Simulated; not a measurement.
# Angle-resolved view of monolayer GaS

Aim: the bands that angle-resolved photoemission would see on monolayer GaS, and the vacuum level.

Method: DFT, PBEsol, plane-wave PAW, default files, scalar-relativistic, in the first sound run; inputs show where later runs differ.

### Step 1. Starting point

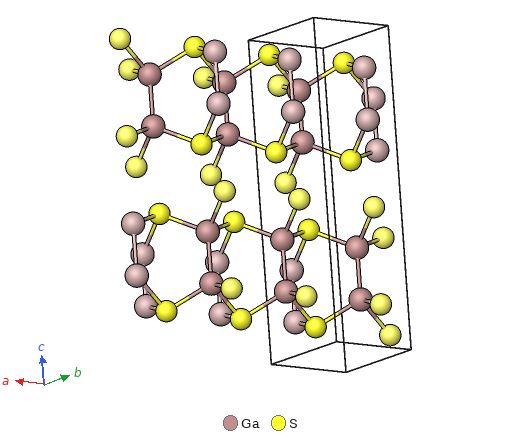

The starting structure, seen from a free direction (gallium pink, sulfur yellow). 3×1×1 cells are drawn. Some periodic images of atoms are drawn too.

Structure file:

```cif
data_structure
_symmetry_space_group_name_H-M 'P 1'
_symmetry_Int_Tables_number 1
_cell_length_a 3.5850
_cell_length_b 3.5850
_cell_length_c 15.5000
_cell_angle_alpha 90.000
_cell_angle_beta 90.000
_cell_angle_gamma 120.000
_cell_volume 172.52
loop_
_atom_site_label
_atom_site_type_symbol
_atom_site_fract_x
_atom_site_fract_y
_atom_site_fract_z
_atom_site_occupancy
Ga1 Ga 0.66667 0.33333 0.83000 1
Ga2 Ga 0.33333 0.66667 0.33000 1
Ga3 Ga 0.66667 0.33333 0.67000 1
Ga4 Ga 0.33333 0.66667 0.17000 1
S5 S 0.66667 0.33333 0.40000 1
S6 S 0.33333 0.66667 0.90000 1
S7 S 0.66667 0.33333 0.10000 1
S8 S 0.33333 0.66667 0.60000 1
```

### Step 2. The crystal that the slab is cut from

The crystal itself, as given and without relaxation, is the reference for what the surface changes.

Contents of input.yaml:

```yaml
crystal:
  lattice:
    - [3.585, 0.0, 0.0]
    - [-1.7925, 3.1047010726, 0.0]
    - [0.0, 0.0, 15.5]
  atoms:
    - { symbol: Ga, position: [0.6666666667, 0.3333333333, 0.83] }
    - { symbol: Ga, position: [0.3333333333, 0.6666666667, 0.33] }
    - { symbol: Ga, position: [0.6666666667, 0.3333333333, 0.67] }
    - { symbol: Ga, position: [0.3333333333, 0.6666666667, 0.17] }
    - { symbol: S, position: [0.6666666667, 0.3333333333, 0.4] }
    - { symbol: S, position: [0.3333333333, 0.6666666667, 0.9] }
    - { symbol: S, position: [0.6666666667, 0.3333333333, 0.1] }
    - { symbol: S, position: [0.3333333333, 0.6666666667, 0.6] }
kpoints:
  mp_grid: { grid: [12, 12, 2] }
scf:
  occupations: { method: fermi_dirac, width: 0.02 }
  n_extra_bands: 12
hamiltonian:
  xc: pbesol
  pseudopotentials: { kind: paw }
output:
  forces: true
  stress: true
  efg: { contact_densities: true }
  dos:
    projected: true
    de: 0.05
    e_range: [-30, 12]
    nscf_kmesh: { grid: [12, 12, 4] }
```

Launch:

```
dft run input.yaml --threads 4 --pin off --max-ram 10240MiB --backend cpu --events-out ev --progress --plain --runs-dir out
```

Numbers of over 12 decimals in the logs are rounded to 6 here.

The program printed:

```text
scf.n_extra_bands = 12 over 38 filled bands (N_el = 76.0): the run solves 50 bands
Engine: dft, aarch64-unknown-linux-gnu
Pseudopotentials: kind: paw
Pseudopotential: Ga, paw, valence charge 13, recommended cutoff 420 eV (normal), Ga.paw
Pseudopotential: S, paw, valence charge 6, recommended cutoff 420 eV (normal), S.paw
Functional definition: PBEsol
  exchange = pbesol_x
  correlation = pbesol_c
Crystal: 8 atoms, lattice volume = 172.520 Å³
Basis set: ecut = 420 eV, 3333 PW (Γ), exchange–correlation on 48×48×216 points (8 copies of the dense FFT grid, shifted against one another)
Bands: 50, of which v1, the nominal top of the filled ones, is band 38 counted from 1 (37 counted from 0)
Symmetry: 24 space group operations
Space group: P63/mmc (ITA 194), of the structure as read, at distance tolerance 5.6e-5 Å
k-points: 38 of 288
Non-local potential: Ga, projectors of the file, l = 0: 2, l = 1: 2, l = 2: 3, l = 3: 1
Non-local potential: S, projectors of the file, l = 0: 2, l = 1: 2, l = 2: 2
PAW form: soft (Blöchl's): semilocal exchange-correlation on the pseudo side does not see the compensation charge
PAW frozen core: Ga, regenerated for the run's functional, and the local potential with it (the file was generated under x = pbe(κ = 0.804, μ = 0.219515), c = pbe(β = 0.066725))
PAW frozen core: S, regenerated for the run's functional, and the local potential with it (the file was generated under x = pbe(κ = 0.804, μ = 0.219515), c = pbe(β = 0.066725))
PAW one-centre angular grid: Ga, 590 points (default); XC on 64 Gauss nodes
PAW one-centre angular grid: S, 110 points (default); XC on 64 Gauss nodes
Initial density: superposition of atomic densities (neutral atoms: chi_scale 0, normalization atom), corrected by the library's trained network
Initial wavefunctions: pseudopotential atomic-orbital guess
Functional: x = pbesol(κ = 0.804, μ = 0.123457), c = pbesol(β = 0.046)
SCF iter   1: F=—  HF=-18517.649294 eV  |F-HF|=—  |Δ(HF+E_count)|=         —  Δρ=5.11e-3  dr2=7.80e-2  ethr=1.77e-3  ⟨swp⟩=6.0  Hψ=7276  notcnv=0  defer=7
preconditioner: auto → Resta (q_TF=auto, 2.380 Å⁻¹)  ε∞=3.7  [insulator: Δε(μ)=1.399 eV  Ē_g=14.864 eV  σ=0.020 eV  W_gap=1.00  n_scr=52 (ndim 8)  ℏωp=24.6 eV  f_vac=0.035  D(μ)=0.00/eV (n_scr^D=0)  ε∞_Penn≈3.7]
SCF iter   2: F=—  HF=-18517.631390 eV  |F-HF|=—  |Δ(HF+E_count)|=   1.79e-2  Δρ=1.63e-3  dr2=5.69e-3  ethr=1.03e-4  ⟨swp⟩=2.6  Hψ=2873  notcnv=0  defer=286
SCF iter   3: F=—  HF=-18517.630546 eV  |F-HF|=—  |Δ(HF+E_count)|=   8.44e-4  Δρ=6.48e-4  dr2=8.58e-4  ethr=7.49e-6  ⟨swp⟩=2.0  Hψ=2085  notcnv=0  defer=286
SCF iter   4: F=—  HF=-18517.630582 eV  |F-HF|=—  |Δ(HF+E_count)|=   3.53e-5  Δρ=1.39e-4  dr2=2.98e-5  ethr=1.13e-6  ⟨swp⟩=2.7  Hψ=2798  notcnv=0  defer=286
SCF iter   5: F=—  HF=-18517.630650 eV  |F-HF|=—  |Δ(HF+E_count)|=   6.81e-5  Δρ=7.89e-5  dr2=1.19e-5  ethr=3.93e-8  ⟨swp⟩=2.0  Hψ=3058  notcnv=0  defer=286
SCF iter   6: F=—  HF=-18517.630642 eV  |F-HF|=—  |Δ(HF+E_count)|=   7.32e-6  Δρ=2.25e-5  dr2=7.26e-7  ethr=1.56e-8  ⟨swp⟩=2.0  Hψ=3058  notcnv=0  defer=286
SCF iter   7: F=-18517.630644 eV  HF=-18517.630644 eV  |F-HF|=6.82e-8  |Δ(HF+E_count)|=   1.18e-6  Δρ=3.79e-6  dr2=3.03e-8  ethr=1.32e-10  ⟨swp⟩=9.8  Hψ=8931  notcnv=0
SCF 1 converged in 7 iterations: F = -18517.630644 eV  dr2 = 3.03e-8
  greatest PAW one-centre occupation: 0.995 electrons in one spin orbital (limit 2), on the Ga atom at site 2 (counted from 0), in its partial waves of l = 2
NSCF: frozen V_eff on 57 k-points
SCF converged after 7 iterations
Free energy (F): -18517.630644 eV
Harris-Foulkes:  -18517.630644 eV  (|F-HF|=6.82e-8)
Internal energy: -18517.630644 eV  (E = F + TS)
E sigma→0 (E₀):  -18517.630644 eV
Fermi energy:    6.983769 eV
--- Per-component energies (eV) ---
  E_band       = -323.620228
  E_kinetic    = 887.134278
  E_local      = -9996.312238  (includes V_loc(G=0)·N_el)
  E_nonlocal   = 1820.576333
  E_hartree    = 4606.304209
  E_xc         = -656.687243
  E_vxc        = -579.452498  (∫ρ·V_xc dr)
  E_paw        = -10136.572461  (= ΣΔE_a)
  E_vpaw       = -1668.171957  (= ΣTr[D̂ρ^β])
  E_aug_tail   = -0.000447  (compensation charges beyond the density's cutoff)
  E_ewald      = -5045.772784
  E_core_change = 3.699709  (= ΣΔE_core)
  E_smearing   = -0.000000  (= −TS)
  E_closure    = 0.000000  (closes the sum)
  Σ components = -18517.630644   (vs F -18517.630644, Δ=0.00e0)
--- Forces (eV/Å), atoms counted from 1 ---
  atom   1  Ga    -0.00000000     0.00000000    -0.21153964
  atom   2  Ga    -0.00000000    -0.00000000    -0.21153964
  atom   3  Ga    -0.00000000     0.00000000     0.21153964
  atom   4  Ga     0.00000000    -0.00000000     0.21153964
  atom   5  S      0.00000000     0.00000000    -0.10957990
  atom   6  S      0.00000000    -0.00000000    -0.10957990
  atom   7  S      0.00000000     0.00000000     0.10957990
  atom   8  S     -0.00000000    -0.00000000     0.10957990
  max |Σ_I F_I| component: 6.94e-17 eV/Å
--- Stress (GPa, compression-positive) ---
       -0.710147       0.000000       0.000000
        0.000000      -0.710147       0.000000
        0.000000       0.000000      -1.138248
  P = ⅓ Tr σ = -0.8528 GPa (-8.528 kbar)
--- PAW observables at the nuclei: V_zz in 10²¹ V/m², potentials from the cell's mean, atoms counted from 1 ---
  atom   1  Ga V_zz =    -7.245659   η = 0.0000   by run symmetry: allowed
            electrostatic potential = -4128.975331 V   contact ρ = 187048.274926 e/Å³
  atom   2  Ga V_zz =    -7.245659   η = 0.0000   by run symmetry: allowed
            electrostatic potential = -4128.975331 V   contact ρ = 187048.274926 e/Å³
  atom   3  Ga V_zz =    -7.245659   η = 0.0000   by run symmetry: allowed
            electrostatic potential = -4128.975331 V   contact ρ = 187048.274926 e/Å³
  atom   4  Ga V_zz =    -7.245659   η = 0.0000   by run symmetry: allowed
            electrostatic potential = -4128.975331 V   contact ρ = 187048.274926 e/Å³
  atom   5  S  V_zz =    -5.601662   η = 0.0000   by run symmetry: allowed
            electrostatic potential = -1632.286274 V   contact ρ = 19702.586446 e/Å³
  atom   6  S  V_zz =    -5.601662   η = 0.0000   by run symmetry: allowed
            electrostatic potential = -1632.286274 V   contact ρ = 19702.586446 e/Å³
  atom   7  S  V_zz =    -5.601662   η = 0.0000   by run symmetry: allowed
            electrostatic potential = -1632.286274 V   contact ρ = 19702.586446 e/Å³
  atom   8  S  V_zz =    -5.601662   η = 0.0000   by run symmetry: allowed
            electrostatic potential = -1632.286274 V   contact ρ = 19702.586446 e/Å³
--- Band table (eV; the first three rows and the last of 38) ---
  k-point 0: bands = [... 34 lower, 4.7653, 4.8324, 4.8324, 6.2619, 7.7977, 8.5157, 8.9760, 9.1902, ... 8 higher]
  k-point 1: bands = [... 34 lower, 4.8019, 4.8019, 5.5077, 5.5077, 8.2568, 8.2568, 9.0640, 9.0640, ... 8 higher]
  k-point 2: bands = [... 34 lower, 4.6285, 4.7359, 5.0135, 6.2182, 8.2637, 8.8470, 9.3700, 9.5789, ... 8 higher]
  k-point 37: bands = [... 34 lower, 3.6883, 3.6883, 4.4127, 4.4127, 8.1577, 8.1577, 9.2581, 9.2581, ... 8 higher]
```

Wall time 12 s (4 threads of Arm Neoverse V1, shared host); peak memory 0.69 GiB.

This step gave:

```yaml
free_energy: -18517.6306 eV
fermi_energy: 6.984 eV
symmetry_operations: 24
pressure: -0.8528 GPa
gap_on_the_k_mesh: 1.463 eV
zero_of_energy: valence-band maximum
share_of_occupied_states_in_no_projected_shell: 0.0032 of the occupied states in the window
```

Recipe: projected DOS times atomic cross section and asymmetry factor (linear light, 10° from the polarisation), occupied states only, Fermi edge at 300 K, a Lorentzian width of 0.2 eV growing by 0.03 eV per eV of binding energy, and a resolution of 0.2 eV. Curves are cut 10 eV under the photon energy, above any shell that the free atom's threshold puts out of reach, or at the lower edge of the window: 11.2 eV at 21.2 eV, 16.6 eV at 100 eV, 16.6 eV at 150 eV, 16.6 eV at 1486.7 eV and 16.6 eV at 5414.7 eV. Matrix elements of the solid and inelastic losses aren't modelled, nor non-dipole terms, which matter above 3 keV.

How the area divides among the shells (%):

```
shell  21.2 eV  100 eV  150 eV  1486.7 eV  5414.7 eV
Ga 4s      0.2     0.9     0.7        4.8       23.8
Ga 4p      9.4     0.2     0.3        2.4        4.4
Ga 3d      0.0    84.7    89.1       74.7       30.7
 S 3s      0.0     4.1     2.9       12.0       36.9
 S 3p     90.5    10.1     7.1        6.0        4.2
```

### Step 3. Relaxing the atoms

System of this step: GaS. The cell holds 4 atoms: 2 S and 2 Ga. Cell: a = 3.585 Å, b = 3.585 Å, c = 19.650 Å, α = 90.0°, β = 90.0°, γ = 120.0°. It derives from GaS. How the cell was made: sheets cut from a layered crystal; 1 sheet. Regions: L1, 1 atom (1 S); L2, 1 atom (1 Ga); L3, 1 atom (1 Ga); rest, 1 atom (1 S). Vacuum lies along c.

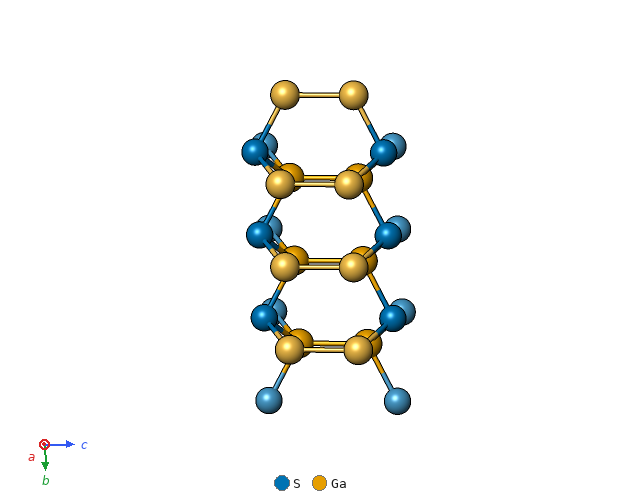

The cell of this step (sulfur blue, gallium orange). 1×3×1 cells are drawn. Some periodic images of atoms are drawn too.

The cut or typed positions aren't at rest, and spectra shift with geometry, so the relaxation comes first. A dispersion term is on.

Contents of input.yaml:

```yaml
crystal:
  lattice:
    - [3.585, 0.0, 0.0]
    - [-1.7925, 3.104701073, 0.0]
    - [0.0, 0.0, 19.65]
  atoms:
    - { symbol: S, position: [0.666666667, 0.333333333, 0.618320611] }
    - { symbol: Ga, position: [0.333333333, 0.666666667, 0.563104326] }
    - { symbol: Ga, position: [0.333333333, 0.666666667, 0.436895674] }
    - { symbol: S, position: [0.666666667, 0.333333333, 0.381679389] }
kpoints:
  mp_grid: { grid: [6, 6, 1] }
scf:
  occupations: { method: fermi_dirac, width: 0.02 }
  n_extra_bands: 8
hamiltonian:
  xc: pbesol
  pseudopotentials: { kind: paw }
  dispersion: d3bj
output:
  forces: true
  write_potential: true
  volumetric_format: []
relax:
  f_tol: 0.03
  max_steps: 45
```

The program printed:

```text
[...]
Crystal: 4 atoms, lattice volume = 218.711 Å³
Basis set: ecut = 420 eV, 4187 PW (Γ), exchange–correlation on 48×48×270 points (8 copies of the dense FFT grid, shifted against one another)
Bands: 27, of which v1, the nominal top of the filled ones, is band 19 counted from 1 (18 counted from 0)
Symmetry: 12 space group operations
[...]
k-points: 7 of 36 (time reversal used)
[...]
SCF iter   1: F=—  HF=-9259.492096 eV  |F-HF|=—  |Δ(HF+E_count)|=         —  Δρ=3.37e-3  dr2=4.93e-2  ethr=1.77e-3  ⟨swp⟩=6.9  Hψ=981  notcnv=0
[...]
SCF iter   6: F=-9259.479969 eV  HF=-9259.479968 eV  |F-HF|=5.87e-7  |Δ(HF+E_count)|=   4.20e-6  Δρ=1.34e-5  dr2=3.57e-7  ethr=1.72e-8  ⟨swp⟩=9.1  Hψ=1487  notcnv=0
SCF 1 converged in 6 iterations: F = -9259.479969 eV  dr2 = 3.57e-7
[...]
relax step   1: F+E_penalty+E_count = -9259.47996862 eV  Δ(F+E_penalty+E_count) = +0.000e0 eV  max|allowed force component| = 2.390e-1 eV/Å  Δτ_max = 0.0000 Å  (6 SCF iters, dr2 threshold 2.25e-5 eV, accepted)
[...]
iter 1 solved again at ethr=1.07e-5 eV; its pass at ethr=3.10e-3 eV (dr2=4.08e-3 eV) is discarded
[...]
SCF iter   5: F=-9259.491705 eV  HF=-9259.491706 eV  |F-HF|=8.35e-7  |Δ(HF+E_count)|=   1.05e-6  Δρ=2.68e-5  dr2=1.07e-6  ethr=9.39e-9  ⟨swp⟩=11.0  Hψ=1662  notcnv=0
SCF 2 converged in 5 iterations: F = -9259.491705 eV  dr2 = 1.07e-6
relax step   2: F+E_penalty+E_count = -9259.49170533 eV  Δ(F+E_penalty+E_count) = -1.174e-2 eV  max|allowed force component| = 4.796e-3 eV/Å  Δτ_max = 0.0392 Å  (5 SCF iters, dr2 threshold 3.57e-6 eV, accepted)
[...]
SCF iter   3: F=-9259.491706 eV  HF=-9259.491706 eV  |F-HF|=4.10e-8  |Δ(HF+E_count)|=   4.22e-8  Δρ=6.27e-6  dr2=7.96e-8  ethr=2.63e-10  ⟨swp⟩=9.3  Hψ=1271  notcnv=0
SCF 3 converged in 3 iterations: F = -9259.491706 eV  dr2 = 7.96e-8
[...]
relax step   3: F+E_penalty+E_count = -9259.49170605 eV  Δ(F+E_penalty+E_count) = -7.154e-7 eV  max|allowed force component| = 4.636e-3 eV/Å  Δτ_max = 0.0000 Å  (3 SCF iters, accepted)
NSCF: frozen V_eff on 7 k-points
the band table was solved once a step of the walk had ended and its energy, with any forces and stress, was formed, with the checks that follow a solve (1290 applications of the Hamiltonian). They found nothing against the state; the energy, forces and stress were not computed again (output.eigenvalues in the input reference)
SCF converged after 3 iterations
Free energy (F): -9259.491706 eV
[...]
Internal energy: -9259.491706 eV  (E = F + TS)
E sigma→0 (E₀):  -9259.491706 eV
Fermi energy:    -0.363655 eV
[...]
--- Forces (eV/Å), atoms counted from 1 ---
  atom   1  S      0.00000000    -0.00000000    -0.00445149
  atom   2  Ga    -0.00000000     0.00000000     0.00463551
  atom   3  Ga    -0.00000000     0.00000000    -0.00463551
  atom   4  S      0.00000000    -0.00000000     0.00445149
  max |Σ_I F_I| component: 1.48e-16 eV/Å
--- Band table (eV; the first three rows and the last of 7) ---
  k-point 0: bands = [... 15 lower, -2.4764, -2.3698, -2.3698, -1.6809, 0.9622, 1.9471, 3.6809, 3.6809, ... 4 higher]
  k-point 1: bands = [... 15 lower, -3.6901, -2.8838, -2.7314, -1.5717, 1.9549, 2.1946, 3.6142, 4.1336, ... 4 higher]
  k-point 2: bands = [... 15 lower, -3.7449, -3.5363, -3.3233, -2.0326, 1.0588, 1.6034, 3.5546, 3.5997, ... 4 higher]
  k-point 6: bands = [... 15 lower, -5.4553, -3.8436, -3.1674, -2.9914, 1.0744, 2.3879, 3.4106, 4.1945, ... 4 higher]
--- Relaxed structure (3 steps of the walk, 3 accepted, 0 SCFs on fresh bases) ---
  F+E_penalty+E_count = -9259.49170605 eV   max|allowed force component| = 4.636e-3 eV/Å
  atoms:
    - { symbol: S, position: [0.666667, 0.333333, 0.616324] }
    - { symbol: Ga, position: [0.333333, 0.666667, 0.561708] }
    - { symbol: Ga, position: [0.333333, 0.666667, 0.438292] }
    - { symbol: S, position: [0.666667, 0.333333, 0.383676] }
```

It took 3.6 s on 4 threads; peak memory 0.47 GiB.

Step by step:

| step | energy less that of the first step (eV) | largest force component (eV/Å) |
| --- | --- | --- |
| 1 | 0.0000 | 0.2390 |
| 2 | -0.0117 | 0.0048 |
| 3 | -0.0117 | 0.0046 |

Forces are held to the 12 operations that the run works with; a distortion that breaks them can't arise in this run.

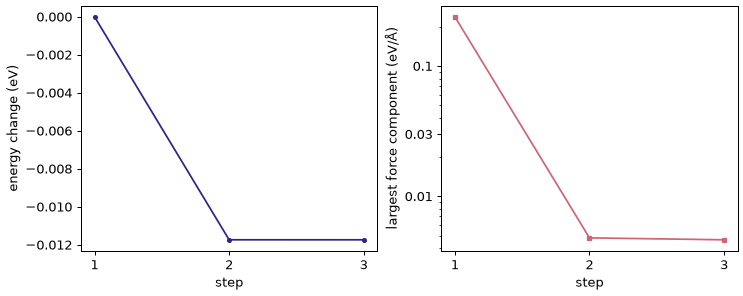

Energy and largest force along the relaxation.

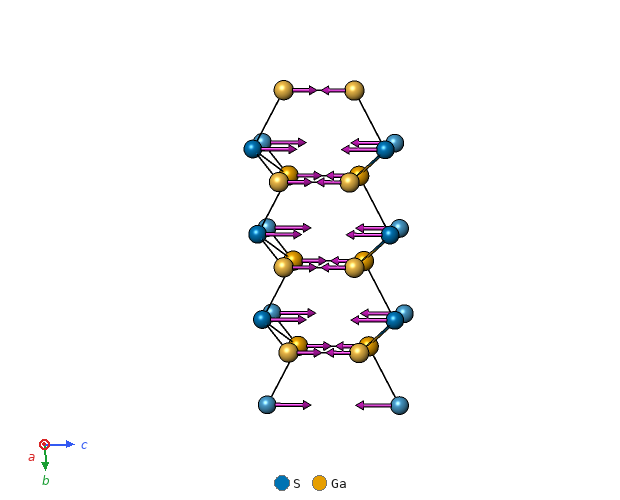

Displacements in the relaxation, exaggerated; the longest in the cell stands for 0.04 Å. 1×3×1 cells are drawn. Some periodic images of atoms are drawn too.

The atoms that moved most (Å):

| atom | dx | dy | dz | length |
| --- | --- | --- | --- | --- |
| S1 | 0.000 | 0.000 | -0.039 | 0.039 |
| S4 | 0.000 | 0.000 | 0.039 | 0.039 |
| Ga3 | 0.000 | 0.000 | 0.027 | 0.027 |
| Ga2 | 0.000 | 0.000 | -0.027 | 0.027 |

Final coordinates:

```xyz
4
Lattice="3.5850 0.0000 0.0000 -1.7925 3.1047 0.0000 0.0000 0.0000 19.6500" Properties=species:S:1:pos:R:3
S     1.7925    1.0349   12.1108
Ga    0.0000    2.0698   11.0376
Ga    0.0000    2.0698    8.6124
S     1.7925    1.0349    7.5392
```

A gap read on the k-mesh alone can miss the band edges.

Numbers from this step:

| Quantity | Value |
| --- | --- |
| free energy | -9259.4917 eV |
| Fermi energy | -0.3637 eV |
| symmetry operations | 12 |
| gap on the k-mesh | 2.402 eV |
| ionisation potential, upper face | 6.223 eV |
| upper vacuum level less the lowest empty level (Kohn–Sham affinity) | 3.821 eV |
| ionisation potential, lower face | 6.223 eV |

The relaxation ends 2.9 meV an atom lower, with a largest force component of 0.0046 eV/Å.

[end of part 1 of 3]

[Logs are printed without paths, hosts, clocks, repeated set-up lines and the standing remarks that a program may print on its own settings, such as how far it seeks lower states.]

[Hosts, paths, dates, database ids (printed as entryN), source tags and the programs' standing remarks are cut or masked in the printed files.]

[Maps of the electrostatic potential energy from the program leave out the sawtooth potential of an applied field or a dipole correction, so their vacuum need not be flat; work functions include it.]
